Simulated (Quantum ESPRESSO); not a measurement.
# Bands by layer and vacuum level of the (100) face of LiPb (slab Li4Pb3), part 6 of 9

Aim: the bands that angle-resolved photoemission would see on the (100) face of LiPb (slab Li4Pb3), and the vacuum level.

Quantum ESPRESSO 7.5; DFT, PBEsol, plane waves, ultrasoft GBRV pseudopotentials, scalar-relativistic (the session's first sound run).

So far, work function, upper face (eV): step 5 (planar potential and vacuum level) 2.84.

## Step 8: With spin–orbit coupling: self-consistent run

This step: DFT, PBEsol, plane waves, norm-conserving PseudoDojo pseudopotentials, with spin-orbit coupling (Quantum ESPRESSO 7.5).

Spin–orbit coupling splits and shifts levels of heavy atoms, so the bands are solved again with spinors.

scf.in reads:

```
&control
  calculation = 'scf'
  prefix = 'pes'
  outdir = './tmp'
  pseudo_dir = './pp'
  tprnfor = .true.
/
&system
  ibrav = 0
  nat = 7
  ntyp = 2
  ecutwfc = 74.0
  ecutrho = 296.0
  occupations = 'smearing'
  nbnd = 74
  smearing = 'fd'
  degauss = 0.00367
  noncolin = .true.
  lspinorb = .true.
/
&electrons
  conv_thr = 4.2e-08
  mixing_beta = 0.3
  electron_maxstep = 120
  mixing_mode = 'local-TF'
/
ATOMIC_SPECIES
Li 6.9400 Li.upf
Pb 207.2000 Pb.upf
CELL_PARAMETERS angstrom
 3.541842850 0.000000000 0.000000000
 0.000000000 3.541842850 0.000000000
 0.000000000 0.000000000 23.625529810
ATOMIC_POSITIONS crystal
Li 0.500000000 0.500000000 0.711493410
Pb 1.000000000 1.000000000 0.647593950
Li 0.500000000 0.500000000 0.574957960
Pb 1.000000000 1.000000000 0.500000000
Li 0.500000000 0.500000000 0.425042040
Pb 1.000000000 1.000000000 0.352406050
Li 0.500000000 0.500000000 0.288506590
K_POINTS automatic
10 10 1 0 0 0
```

Command:

```bash
> OMP_NUM_THREADS=1 mpirun -n 4 pw.x -nk 4 -in scf.in > scf.out
```

Output:

```text
[banner, memory and clock lines left out]
Program PWSCF v.7.5 starts

          URL

     Message from routine setup:
     using ibrav=0 with symmetry is DISCOURAGED, use correct ibrav instead

     G-vector sticks info

     bravais-lattice index     =            0
     lattice parameter (alat)  =       6.6931  a.u.
     unit-cell volume          =    2000.0310 (a.u.)^3
     number of atoms/cell      =            7
     number of atomic types    =            2
     number of electrons       =        54.00
     number of Kohn-Sham states=           74
     kinetic-energy cutoff     =      74.0000  Ry
     charge density cutoff     =     296.0000  Ry
     scf convergence threshold =      4.2E-08
     mixing beta               =       0.3000
     number of iterations used =            8  local-TF  mixing
     Exchange-correlation= PBESOL
                           (   1   4  10   8   0   0   0)
     Non magnetic calculation with spin-orbit

     celldm(1)=   6.693113  celldm(2)=   0.000000  celldm(3)=   0.000000
     celldm(4)=   0.000000  celldm(5)=   0.000000  celldm(6)=   0.000000

     crystal axes: (cart. coord. in units of alat)
               a(1) = (   1.000000   0.000000   0.000000 )
               a(2) = (   0.000000   1.000000   0.000000 )
               a(3) = (   0.000000   0.000000   6.670406 )

     reciprocal axes: (cart. coord. in units 2 pi/alat)
               b(1) = (  1.000000  0.000000  0.000000 )
               b(2) = (  0.000000  1.000000  0.000000 )
               b(3) = (  0.000000  0.000000  0.149916 )

     PseudoPot. # 1 for Li read from file:
     ./pp/Li.upf
     Pseudo is Norm-conserving, Zval =  3.0
     Generated using ONCVPSP code by D. R. Hamann
     Using radial grid of 1944 points,  6 beta functions with:
                l(1) =   0
                l(2) =   0
                l(3) =   1
                l(4) =   1
                l(5) =   1
                l(6) =   1

     PseudoPot. # 2 for Pb read from file:
     ./pp/Pb.upf
     Pseudo is Norm-conserving + core correction, Zval = 14.0
     Generated using ONCVPSP code by D. R. Hamann
     Using radial grid of 1760 points, 10 beta functions with:
                l(1) =   0
                l(2) =   0
                l(3) =   1
                l(4) =   1
                l(5) =   1
                l(6) =   1
                l(7) =   2
                l(8) =   2
                l(9) =   2
               l(10) =   2

     atomic species   valence    mass     pseudopotential
     Li                3.00     6.94000     Li( 1.00)
     Pb               14.00   207.20000     Pb( 1.00)

     16 Sym. Ops., with inversion, found

   Cartesian axes

     site n.     atom                  positions (alat units)
         1        Li     tau(   1) = (   0.5000000   0.5000000   4.7459499  )
         2        Pb     tau(   2) = (   1.0000000   1.0000000   4.3197146  )
         3        Li     tau(   3) = (   0.5000000   0.5000000   3.8352030  )
         4        Pb     tau(   4) = (   1.0000000   1.0000000   3.3352030  )
         5        Li     tau(   5) = (   0.5000000   0.5000000   2.8352030  )
         6        Pb     tau(   6) = (   1.0000000   1.0000000   2.3506914  )
         7        Li     tau(   7) = (   0.5000000   0.5000000   1.9244561  )

     number of k points=    21  Fermi-Dirac smearing, width (Ry)=  0.0037
                       cart. coord. in units 2pi/alat
        k(    1) = (   0.0000000   0.0000000   0.0000000), wk =   0.0100000
        k(    2) = (   0.0000000   0.1000000   0.0000000), wk =   0.0400000
        k(    3) = (   0.0000000   0.2000000   0.0000000), wk =   0.0400000
        k(    4) = (   0.0000000   0.3000000   0.0000000), wk =   0.0400000
        k(    5) = (   0.0000000   0.4000000   0.0000000), wk =   0.0400000
        k(    6) = (   0.0000000  -0.5000000   0.0000000), wk =   0.0200000
        k(    7) = (   0.1000000   0.1000000   0.0000000), wk =   0.0400000
        k(    8) = (   0.1000000   0.2000000   0.0000000), wk =   0.0800000
        k(    9) = (   0.1000000   0.3000000   0.0000000), wk =   0.0800000
        k(   10) = (   0.1000000   0.4000000   0.0000000), wk =   0.0800000
        k(   11) = (   0.1000000  -0.5000000   0.0000000), wk =   0.0400000
        k(   12) = (   0.2000000   0.2000000   0.0000000), wk =   0.0400000
        k(   13) = (   0.2000000   0.3000000   0.0000000), wk =   0.0800000
        k(   14) = (   0.2000000   0.4000000   0.0000000), wk =   0.0800000
        k(   15) = (   0.2000000  -0.5000000   0.0000000), wk =   0.0400000
        k(   16) = (   0.3000000   0.3000000   0.0000000), wk =   0.0400000
        k(   17) = (   0.3000000   0.4000000   0.0000000), wk =   0.0800000
        k(   18) = (   0.3000000  -0.5000000   0.0000000), wk =   0.0400000
        k(   19) = (   0.4000000   0.4000000   0.0000000), wk =   0.0400000
        k(   20) = (   0.4000000  -0.5000000   0.0000000), wk =   0.0400000
        k(   21) = (  -0.5000000  -0.5000000   0.0000000), wk =   0.0100000

     Dense  grid:   171925 G-vectors     FFT dimensions: (  40,  40, 250)

     Initial potential from superposition of free atoms

     starting charge      53.9740, renormalised to      54.0000

     negative rho (up, down):  7.306E-06 0.000E+00
     Starting wfcs are   70 randomized atomic wfcs +    4 random wfcs

     per-process dynamical memory:   567.7 Mb

     Self-consistent Calculation

     iteration #  1     ecut=    74.00 Ry     beta= 0.30
     Davidson diagonalization with overlap
     ethr =  1.00E-02,  avg # of iterations =  4.5

     Threshold (ethr) on eigenvalues was too large:
     Diagonalizing with lowered threshold

     Davidson diagonalization with overlap
     ethr =  4.95E-04,  avg # of iterations =  2.4

     total energy              =    -478.15543121 Ry
     estimated scf accuracy    <       0.26656130 Ry

     iteration #  2     ecut=    74.00 Ry     beta= 0.30
     Davidson diagonalization with overlap
     ethr =  4.94E-04,  avg # of iterations =  1.6

     total energy              =    -478.08893128 Ry
     estimated scf accuracy    <       0.21616671 Ry

     iteration #  3     ecut=    74.00 Ry     beta= 0.30
     Davidson diagonalization with overlap
     ethr =  4.00E-04,  avg # of iterations =  6.1

     total energy              =    -478.10697751 Ry
     estimated scf accuracy    <       0.04835612 Ry

     iteration #  4     ecut=    74.00 Ry     beta= 0.30
     Davidson diagonalization with overlap
     ethr =  8.95E-05,  avg # of iterations =  6.0

     total energy              =    -478.10421426 Ry
     estimated scf accuracy    <       0.02838169 Ry

[...]
Davidson diagonalization with overlap
     ethr =  5.69E-06,  avg # of iterations =  8.1

     negative rho (up, down):  5.938E-03 0.000E+00

     total energy              =    -478.10282965 Ry
     estimated scf accuracy    <       0.00232865 Ry

     iteration #  9     ecut=    74.00 Ry     beta= 0.30
     Davidson diagonalization with overlap
     ethr =  4.31E-06,  avg # of iterations =  5.3

     negative rho (up, down):  2.934E-03 0.000E+00

     total energy              =    -478.10318694 Ry
     estimated scf accuracy    <       0.00092753 Ry

     iteration # 10     ecut=    74.00 Ry     beta= 0.30
     Davidson diagonalization with overlap
     ethr =  1.72E-06,  avg # of iterations =  2.4

     negative rho (up, down):  2.361E-04 0.000E+00

     total energy              =    -478.10330329 Ry
     estimated scf accuracy    <       0.00007163 Ry

     iteration # 11     ecut=    74.00 Ry     beta= 0.30
     Davidson diagonalization with overlap
     ethr =  1.33E-07,  avg # of iterations =  6.2

     negative rho (up, down):  3.263E-05 0.000E+00

     total energy              =    -478.10332391 Ry
     estimated scf accuracy    <       0.00001473 Ry

     iteration # 12     ecut=    74.00 Ry     beta= 0.30
     Davidson diagonalization with overlap
     ethr =  2.73E-08,  avg # of iterations =  2.2

     negative rho (up, down):  9.909E-05 0.000E+00

     total energy              =    -478.10333042 Ry
     estimated scf accuracy    <       0.00001589 Ry

     iteration # 13     ecut=    74.00 Ry     beta= 0.30
     Davidson diagonalization with overlap
     ethr =  2.73E-08,  avg # of iterations =  2.9

     negative rho (up, down):  4.227E-05 0.000E+00

     total energy              =    -478.10333182 Ry
     estimated scf accuracy    <       0.00000033 Ry

     iteration # 14     ecut=    74.00 Ry     beta= 0.30
     Davidson diagonalization with overlap
     ethr =  6.07E-10,  avg # of iterations =  2.2

     negative rho (up, down):  2.604E-06 0.000E+00

     total energy              =    -478.10333219 Ry
     estimated scf accuracy    <       0.00000049 Ry

     iteration # 15     ecut=    74.00 Ry     beta= 0.30
     Davidson diagonalization with overlap
     ethr =  6.07E-10,  avg # of iterations =  3.9

     total energy              =    -478.10333226 Ry
     estimated scf accuracy    <       0.00000006 Ry

     iteration # 16     ecut=    74.00 Ry     beta= 0.30
     Davidson diagonalization with overlap
     ethr =  1.04E-10,  avg # of iterations =  1.7

     End of self-consistent calculation

          k = 0.0000 0.0000 0.0000 ( 21463 PWs)   bands (ev):

   -44.0887 -44.0887 -44.0887 -44.0887 -43.5117 -43.5117 -43.5111 -43.5111
   -15.5473 -15.5473 -15.5223 -15.5223 -15.4187 -15.4187 -15.4186 -15.4186
   -15.3713 -15.3713 -15.3709 -15.3709 -13.0271 -13.0271 -12.9803 -12.9803
   -12.9071 -12.9071 -12.8981 -12.8981 -12.8792 -12.8792 -12.8213 -12.8213
   -12.8102 -12.8102 -12.7502 -12.7502 -12.7458 -12.7458  -7.7295  -7.7295
    -7.2051  -7.2051  -6.5952  -6.5952  -0.9869  -0.9869   0.3582   0.3582
     1.9747   1.9747   3.3843   3.3843   3.7993   3.7993   4.8525   4.8525
     4.8933   4.8933   5.2907   5.2907   5.4166   5.4166   5.6672   5.6672
     6.0027   6.0027   6.3593   6.3593   7.0555   7.0555   7.3918   7.3918
     8.2900   8.2917

          k = 0.0000 0.1000 0.0000 ( 21441 PWs)   bands (ev):

   -44.0886 -44.0886 -44.0886 -44.0886 -43.5116 -43.5116 -43.5110 -43.5110
   -15.5443 -15.5443 -15.5215 -15.5215 -15.4158 -15.4158 -15.4153 -15.4153
   -15.3705 -15.3705 -15.3700 -15.3700 -13.0204 -13.0204 -12.9771 -12.9771
   -12.9058 -12.9058 -12.8913 -12.8913 -12.8797 -12.8797 -12.8175 -12.8175
   -12.8059 -12.8059 -12.7561 -12.7561 -12.7516 -12.7516  -7.6308  -7.6308
    -7.1059  -7.1059  -6.4934  -6.4934  -0.8991  -0.8991   0.4485   0.4485
     2.0609   2.0609   3.4376   3.4376   3.4489   3.4489   4.2395   4.2395
[...]
8.6222   8.6222

          k = 0.0000 0.2000 0.0000 ( 21452 PWs)   bands (ev):

[...]
7.8116   7.8116

          k = 0.0000 0.3000 0.0000 ( 21486 PWs)   bands (ev):

[...]
7.4500   7.4500

          k = 0.0000 0.4000 0.0000 ( 21558 PWs)   bands (ev):

[...]
8.0395   8.0396

          k = 0.0000-0.5000 0.0000 ( 21546 PWs)   bands (ev):

[...]
8.1045   8.1045

          k = 0.1000 0.1000 0.0000 ( 21459 PWs)   bands (ev):

[...]
8.5995   8.5995

          k = 0.1000 0.2000 0.0000 ( 21460 PWs)   bands (ev):

[...]
7.9186   7.9186

          k = 0.1000 0.3000 0.0000 ( 21460 PWs)   bands (ev):

[...]
7.4687   7.4687

          k = 0.1000 0.4000 0.0000 ( 21526 PWs)   bands (ev):

[...]
7.3289   7.3289

          k = 0.1000-0.5000 0.0000 ( 21570 PWs)   bands (ev):

[...]
7.4736   7.4736

          k = 0.2000 0.2000 0.0000 ( 21461 PWs)   bands (ev):

[...]
8.1985   8.1985

          k = 0.2000 0.3000 0.0000 ( 21487 PWs)   bands (ev):

[...]
7.7292   7.7292

          k = 0.2000 0.4000 0.0000 ( 21517 PWs)   bands (ev):

[...]
7.4671   7.4671

          k = 0.2000-0.5000 0.0000 ( 21546 PWs)   bands (ev):

[...]
7.5674   7.5675

          k = 0.3000 0.3000 0.0000 ( 21509 PWs)   bands (ev):

[...]
7.5192   7.5192

          k = 0.3000 0.4000 0.0000 ( 21529 PWs)   bands (ev):

[...]
6.9144   6.9144

          k = 0.3000-0.5000 0.0000 ( 21528 PWs)   bands (ev):

[...]
6.9596   6.9596

          k = 0.4000 0.4000 0.0000 ( 21501 PWs)   bands (ev):

[...]
6.5279   6.5279

          k = 0.4000-0.5000 0.0000 ( 21486 PWs)   bands (ev):

[...]
6.3985   6.3985

          k =-0.5000-0.5000 0.0000 ( 21368 PWs)   bands (ev):

[...]
-15.5156 -15.5156 -15.4983 -15.4983 -15.3708 -15.3708 -15.3706 -15.3706
   -15.3656 -15.3656 -15.3649 -15.3649 -13.0277 -13.0277 -12.9284 -12.9284
   -12.8913 -12.8913 -12.8912 -12.8912 -12.8337 -12.8337 -12.7593 -12.7593
   -12.7399 -12.7399 -12.7083 -12.7083 -12.7064 -12.7064  -4.5043  -4.5043
    -3.9420  -3.9420  -3.3281  -3.3281  -0.5830  -0.5830  -0.0953  -0.0953
     0.2769   0.2769   0.5605   0.5605   0.8503   0.8503   1.8130   1.8130
     2.8151   2.8151   4.4199   4.4199   4.8308   4.8308   4.9130   4.9130
     5.0024   5.0024   5.2259   5.2259   5.3117   5.3117   6.1992   6.1992
     6.4019   6.7697

     the Fermi energy is     2.5687 ev

!    total energy              =    -478.10333227 Ry
     estimated scf accuracy    <          2.9E-09 Ry
     smearing contrib. (-TS)   =      -0.00119008 Ry
     internal energy E=F+TS    =    -478.10214219 Ry

     The total energy is F=E-TS. E is the sum of the following terms:
     one-electron contribution =   -1958.21961450 Ry
     hartree contribution      =     992.40359649 Ry
     xc contribution           =    -131.31883972 Ry
     ewald contribution        =     619.03271555 Ry

     convergence has been achieved in  16 iterations

     Forces acting on atoms (cartesian axes, Ry/au):

     atom    1 type  1   force =     0.00000000    0.00000000   -0.00192706
     atom    2 type  2   force =     0.00000000    0.00000000    0.00228786
     atom    3 type  1   force =     0.00000000    0.00000000    0.00062804
     atom    4 type  2   force =     0.00000000    0.00000000    0.00000000
     atom    5 type  1   force =     0.00000000    0.00000000   -0.00062804
     atom    6 type  2   force =     0.00000000    0.00000000   -0.00228786
     atom    7 type  1   force =     0.00000000    0.00000000    0.00192706

     Total force =     0.004323     Total SCF correction =     0.000202

     XML data file, charge density, pseudopotentials, collected wavefunctions

                                        0.00s GPU  (     561 calls)
```

It took 7.6 min on 4 MPI ranks of Intel Xeon Platinum 8488C (Sapphire Rapids), shared host; 30 min of CPU time.

This step gave:

* free energy: -6504.9272 eV
* Fermi energy: 2.569 eV

## Step 9: With spin–orbit coupling: planar potential

pp.x writes the bare plus Hartree potential and average.x takes its planar mean, whose flat part in the vacuum is the vacuum level.

pp.in reads:

```
&inputpp
  prefix = 'pes'
  outdir = './tmp'
  filplot = 'v.dat'
  plot_num = 11
/
```

average.in reads:

```
1
v.dat
1.0
400
3
3.779
```

Command:

```bash
> OMP_NUM_THREADS=1 pp.x -in pp.in > pp.out
> OMP_NUM_THREADS=1 average.x < average.in > average.out
```

Output:

```text
[banner, memory and clock lines left out]
Program POST-PROC v.7.5 starts

          URL

     ./tmp/pes.save/

     IMPORTANT: XC functional enforced from input :
     Exchange-correlation= PBESOL
                           (   1   4  10   8   0   0   0)
     Any further DFT definition will be discarded
     Please, verify this is what you really want

     G-vector sticks info

     Calling punch_plot, plot_num =  11
     Writing data to file  v.dat
     Message from routine chdens:
     namelist plot not found or invalid, exiting
```

The job ended after 2.7 s (1 MPI rank).

This step gave:

* work function, upper face: 2.724 eV
* work function, lower face: 2.724 eV

The planar mean, electrostatic potential oscillates, so the rows of the table below give means over windows of 1.06 Å about each position, cut where the curve ends. Its maxima inside the range that stand out by 2 % of the span (Å: eV): 9.5: -0.695, 10.6: -0.650, 13.1: -0.650, 14.1: -0.695. Its minima: 8.3: -11.0, 10.0: -1.60, 11.8: -11.0, 13.6: -1.60, 15.3: -11.0.

From the Fermi level. Table of planar mean, electrostatic potential by z; means over each step:

| z (Å) | planar mean, electrostatic potential (eV) |
| --- | --- |
| 0.53 | 2.72 |
| 1.59 | 2.72 |
| 2.65 | 2.72 |
| 3.71 | 2.69 |
| 4.77 | 2.51 |
| 5.83 | 1.36 |
| 6.89 | -1.66 |
| 7.95 | -7.81 |
| 9.01 | -4.69 |
| 10.07 | -1.14 |
| 11.13 | -4.77 |
| 12.19 | -7.56 |
| 13.25 | -1.18 |
| 14.31 | -2.38 |
| 15.37 | -9.23 |
| 16.43 | -2.56 |
| 17.49 | 0.505 |
| 18.55 | 2.35 |
| 19.61 | 2.67 |
| 20.67 | 2.72 |
| 21.73 | 2.72 |
| 22.79 | 2.72 |

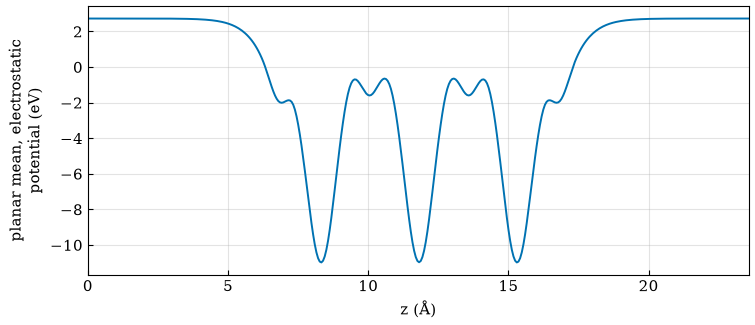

Planar mean, electrostatic potential against z.

[end of part 6 of 9]

[Logs are printed without paths, hosts, clocks, repeated set-up lines and the standing remarks that a program may print on its own settings, such as how far it seeks lower states.]

[Hosts, paths, dates, database ids (printed as entryN), source tags and the programs' standing remarks are cut or masked in the printed files.]

[Maps of the electrostatic potential energy from the unnamed code leave out the sawtooth potential of an applied field or a dipole correction, so their vacuum need not be flat; work functions include it.]
